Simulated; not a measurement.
# From the built cell to a ladder of functionals: ThI4 (P2_1/c)

The script relaxes the structure on one functional and then asks how far other functionals disagree on that geometry.

Method: Kohn-Sham DFT, PBE, PAW, plane waves; other functionals as single points.

## Step 1: Set-up

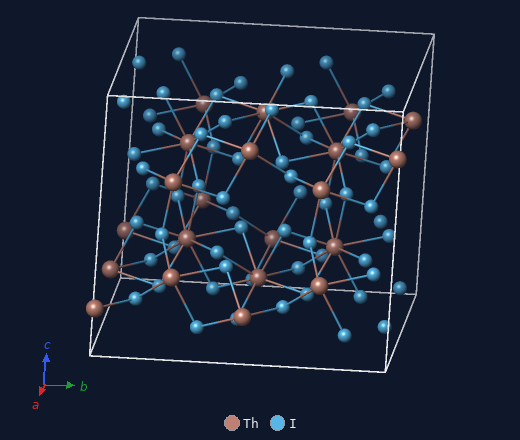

The starting structure, seen slightly off an axis (thorium pink, iodine blue). Bonds to atoms that aren't drawn are left out. Some periodic images of atoms are drawn too.

The cell holds 80 atoms: 16 Th and 64 I. Its edges and angles: a = 15.532 Å, b = 16.136 Å, c = 14.283 Å, α = 90.0°, β = 113.8°, γ = 90.0°. ThI4, space group P2_1/c, entry of the Crystallography Open Database, 2 x 2 x 1 conventional cells; every coordinate displaced by a Gaussian of 0.01 A.

## Step 2: The script

ASE makes the structure inside the script; the seeds are typed, so the same atoms come back each time. Only Γ is sampled; the cell is 13.0 Å or more across in its periodic directions. Occupations are fixed because a gap is expected. No cutoff is typed, so the potentials' recommended one is used (420 eV, 500 eV under r2SCAN). Relaxations have a force tolerance of 0.05 eV/Å and at most 60 steps, at fixed cell. Other functionals then run as single points, where residual forces and pressure hint at how far their own minimum lies, scaled by the stiffness.

The input, workflow.py:

```python
import time
import numpy as np
from ase.neighborlist import neighbor_list
from ase.spacegroup import crystal
import dft as az

u = crystal(['Th', 'I', 'I', 'I', 'I'], [[0.0066, 0.0149, 0.1835], [0.2493, 0.9098, 0.0587], [0.6817, 0.2535, 0.1801], [0.7721, 0.6917, 0.0972], [0.1503, 0.3638, 0.1517]],
            spacegroup=14, setting=1, cellpar=[7.766, 8.068, 14.2827, 90, 113.8342, 90])
atoms = u.repeat([2, 2, 1])
atoms.rattle(0.01, seed=81150)
atoms.wrap()
bond_cut = {('I', 'Th'): 4.04}  # longest bond (A)
print("formula", atoms.get_chemical_formula(mode="reduce") if len(atoms) < 20 else atoms.get_chemical_formula())
print("cell (A, deg)", np.round(atoms.cell.cellpar(), 3))

def setup(atoms):
    return (
        az.Crystal.from_ase(atoms)
        .calculation()
        .functional("pbe")
        .kpoints(1, 1, 1)
        .occupations("fixed")
    )

def relaxed(atoms):
    steps = []
    calc = setup(atoms).relax(force_tolerance=0.05, max_steps=60).forces()
    keep = lambda event: steps.append(event["data"]) if event["event"] == "relax_step" and event["data"].get("accepted", True) else None
    try:
        az.Session.from_yaml(calc.to_yaml()).plan(threads=4).execute(on_event=keep)
    except az.NonConvergedError as error:
        print("relaxation stopped at the step limit:", str(error).split(". ")[0])
    final = atoms.copy()
    final.set_cell(steps[-1].get("cell_ang", atoms.cell))
    final.positions = steps[-1]["positions_ang"]
    print(f"{len(steps)} steps, energy change {steps[-1]['lagrangian_ev'] - steps[0]['lagrangian_ev']:+.3f} eV, largest force component {steps[-1]['allowed_force_max_ev_ang']:.3f} eV/A", flush=True)
    return final

def gap_of(report):
    e = np.concatenate(report["eigenvalues_ev"]); f = np.concatenate(report["occupations"])
    f = f / f.max()  # a half-filled level counts on both sides, so the gap is then zero
    return e[f > 0.3].max(), e[f < 0.7].min()

free = atoms.copy()
free.set_constraint()
before = setup(free).forces().band_table().stress().run(threads=4).report
start = time.time()
final = relaxed(atoms)
final.set_constraint()
print(f"relaxation took {time.time() - start:.0f} s; cell now", final.cell.cellpar().round(3))
after = setup(final).forces().band_table().stress().run(threads=4).report
print("              F (eV/atom)  largest force  gap (eV)  P (GPa)")
for name, r in (("as built", before), ("relaxed", after)):
    homo, lumo = gap_of(r)
    print(f"{name:12s} {r['free_energy_ev'] / len(atoms):12.5f} {np.linalg.norm(r['forces_ev_ang'], axis=1).max():14.3f} {max(lumo - homo, 0):9.3f} {np.trace(r['stress_gpa']) / 3:8.2f}")

def bonds(a):
    i, j, d = neighbor_list("ijd", a, bond_cut)
    pair = np.array(["-".join(sorted(p)) for p in zip(np.array(a.symbols)[i], np.array(a.symbols)[j])])
    return {str(p): (int((pair == p).sum() // 2), round(float(d[pair == p].mean()), 3), round(float(d[pair == p].std()), 3)) for p in sorted(set(pair))}

print("bonds as built (count, mean, spread):", bonds(atoms))
print("bonds relaxed:                       ", bonds(final))
print("other functionals on the relaxed geometry")
print("    functional  rms force (eV/A)  gap (eV)  P (GPa)  time (s)")
for xc, vdw in [("r2scan", "d4"), ("pbesol", None), ("r2scan", None)]:
    start = time.time()
    try:
        r = setup(final).functional(xc, dispersion=vdw or 'none').forces().band_table().stress().run(threads=4).report
    except az.DftError as error:
        print(xc, 'failed:', str(error)[:110])
        continue
    homo, lumo = gap_of(r)
    print(f"{xc + ('+' + vdw if vdw else ''):>14s} {np.sqrt(np.mean(np.square(r['forces_ev_ang']))):17.3f} {max(lumo - homo, 0):9.3f} {np.trace(r['stress_gpa']) / 3:8.2f} {time.time() - start:9.1f}", flush=True)
```

On the command line:

```console
$ python workflow.py
```

The program printed:

```text
formula I64Th16
cell (A, deg) [ 15.532  16.136  14.283  90.    113.834  90.   ]
DeckWarning: basis.ecutwfc = 420 eV, auto-derived from the records' recommended cutoffs: set by Th (normal level)
3 steps, energy change -0.103 eV, largest force component 0.008 eV/A
relaxation took 192 s; cell now [ 15.532  16.136  14.283  90.    113.834  90.   ]
              F (eV/atom)  largest force  gap (eV)  P (GPa)
as built      -8658.27801          0.281     1.823     1.49
relaxed       -8658.27930          0.008     1.853     1.29
bonds as built (count, mean, spread): {'I-Th': (128, 3.201, 0.058)}
bonds relaxed:                        {'I-Th': (128, 3.207, 0.055)}
other functionals on the relaxed geometry
    functional  rms force (eV/A)  gap (eV)  P (GPa)  time (s)
DeckWarning: basis.ecutwfc = 500 eV, auto-derived from the records' recommended cutoffs: set by Th (their level for a meta-GGA)
     r2scan+d4             0.021     2.233     0.78     234.3
        pbesol             0.095     1.806    -0.67      83.1
        r2scan             0.019     2.233     1.26     236.4
```

Wall time 15 min (4 threads of Arm Neoverse V1, shared host); peak memory 11 GiB; 60 min of CPU time.

## Step 3: Analysis

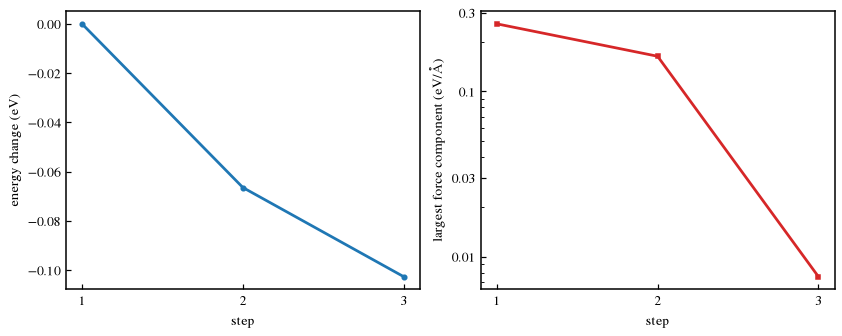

Energy and largest force along the relaxation.

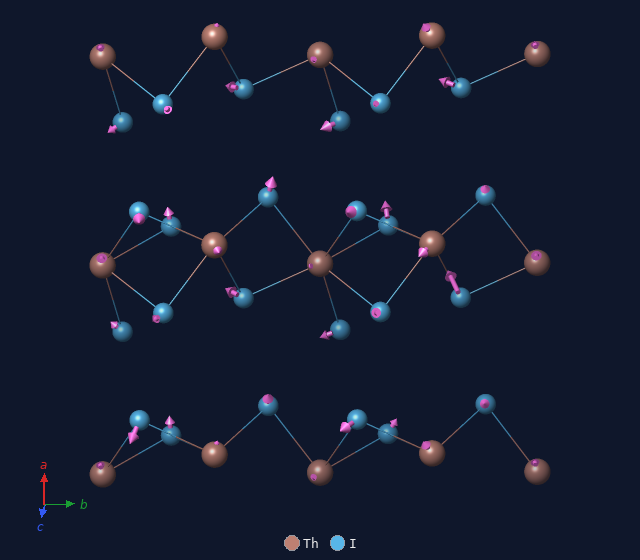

Displacements in the relaxation, exaggerated; the longest in the cell stands for 0.08 Å. Drawn is a slice 6 Å thick, seen along the normal of the ab plane.

The atoms that moved most (Å):

| atom | dx | dy | dz | length |
| --- | --- | --- | --- | --- |
| I39 | 0.043 | -0.019 | 0.060 | 0.076 |
| I37 | -0.032 | 0.030 | -0.034 | 0.055 |
| I78 | 0.039 | 0.032 | 0.023 | 0.055 |
| I58 | 0.021 | 0.017 | 0.048 | 0.055 |
| I38 | 0.020 | 0.016 | 0.046 | 0.052 |
| I73 | -0.047 | 0.014 | -0.009 | 0.050 |
| I48 | 0.036 | -0.028 | 0.016 | 0.048 |
| I57 | -0.008 | 0.030 | -0.035 | 0.047 |

These labels count atoms from 1, where the script counts from 0.

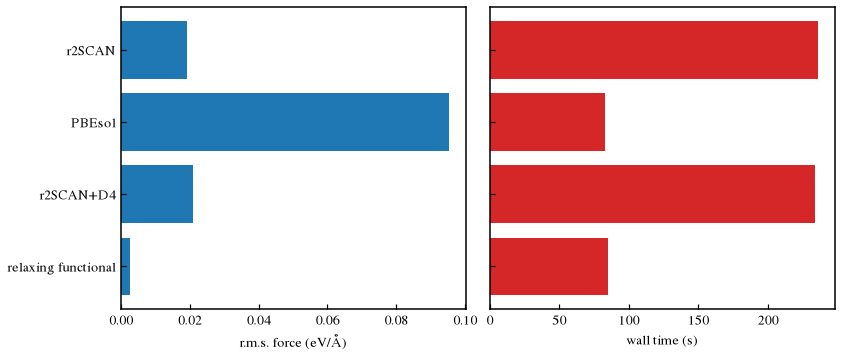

Residual force and time of each functional on the relaxed geometry.

## Step 4: Summary of results

```json
{
  "energy gained by relaxing": "1.28 meV/atom",
  "largest force": "0.28 → 0.0081 eV/Å",
  "gap on the mesh": "1.82 → 1.85 eV",
  "pressure": "1.49 → 1.29 GPa",
  "residual force on the relaxed geometry": "0.019 eV/Å (r2SCAN) to 0.095 eV/Å (PBEsol)",
  "gap under the other functionals": "1.81 eV (PBEsol) to 2.23 eV (r2SCAN+D4)",
  "pressure under the other functionals": "-0.7 GPa (PBEsol) to 1.3 GPa (r2SCAN), against 1.3 GPa for the relaxing one"
}
```

In words: Relaxing lowers the energy by 1.28 meV/atom over 3 accepted steps, the start counted, which includes undoing the random displacements of the start. Mean bond lengths within the typed cutoffs (spread in brackets): I-Th 3.201 (0.058) → 3.207 (0.055) Å. Relaxing widens the gap by 0.030 eV. On that geometry PBEsol leaves the largest residual forces, 0.095 eV/Å r.m.s. against 0.0026 for the functional that relaxed it. The other functionals move the gap by up to 0.38 eV, against 0.030 eV for the relaxation. Part of the relaxation's effect on the gap and on the spread of bonds only undoes the random displacements. Unless the band edges fold onto the sampled k-points, the gap at this level is narrower than the printed one, by up to an eV in wide bands, and a small gap may close. Local and semilocal functionals put gaps too low. The library's default PAW files were made with PBE and serve all functionals here, which enters the differences, as does r2SCAN's higher cutoff. Spin–orbit coupling is left out, and it can shift gaps where Th and I states form a band edge.

[Logs are printed without paths, hosts, clocks, repeated set-up lines and the standing remarks that a program may print on its own settings, such as how far it seeks lower states.]

[Hosts, paths, dates, database ids (printed as entryN), source tags and the programs' standing remarks are cut or masked in the printed files.]

[Scripts of this kind were picked in part by their result: those with far moves, changed bonds, near-zero gaps or large misses at database cells are mostly left out.]
